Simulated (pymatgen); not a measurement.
# Diffraction lines of EuTiO₃

EuTiO₃ is tetragonal, space group I4/mcm (No. 140). This is a computed pattern, not a measured one: kinematic X-ray intensities for Cu Kα radiation (1.5418 Å) from 5° to 60°, with B factors of 0.3 to 0.5 Å² and neutral spherical atoms. Lines under 2 % of the strongest are left out.

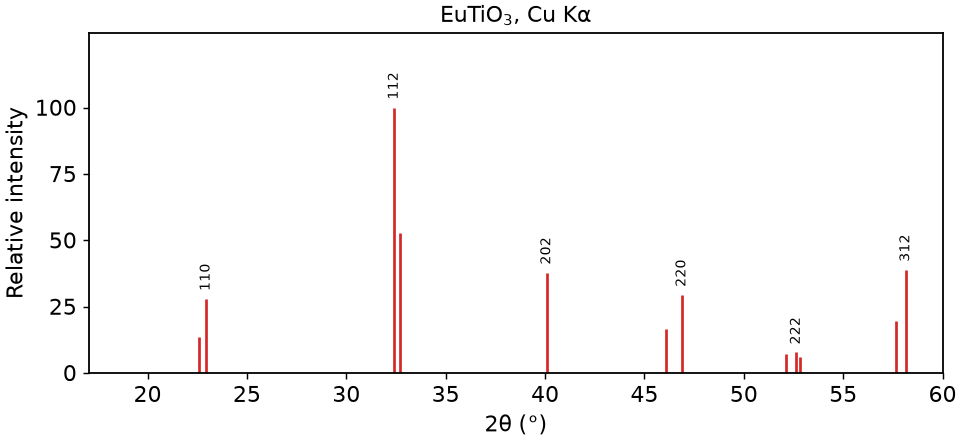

## Read from the plot

1. Which spacing of lattice planes gives the strongest line?
2. Where would the line at 22.95° stand with Mo Kα radiation (0.71073 Å)?
3. (200) stands at 32.68° and (004) at 46.10°. What are a and c of this tetragonal cell?

## Answers

1. d = λ / (2 sin θ) = 1.5418 / (2 × sin 16.205°) = 2.762 Å; the planes are (112).
2. The spacing stays at 3.876 Å, so sin θ = 0.71073 / (2 × 3.876) = 0.0917 and 2θ = 10.5°.
3. (200) gives a = d√(h² + k²) = 2.740 × 2.000 = 5.48 Å; (004) gives c = 4d = 4 × 1.969 = 7.88 Å.

Measured cost: 1.5 s on 1 thread of Arm Neoverse V1, shared host (pymatgen, X-ray powder pattern, EuTiO3).
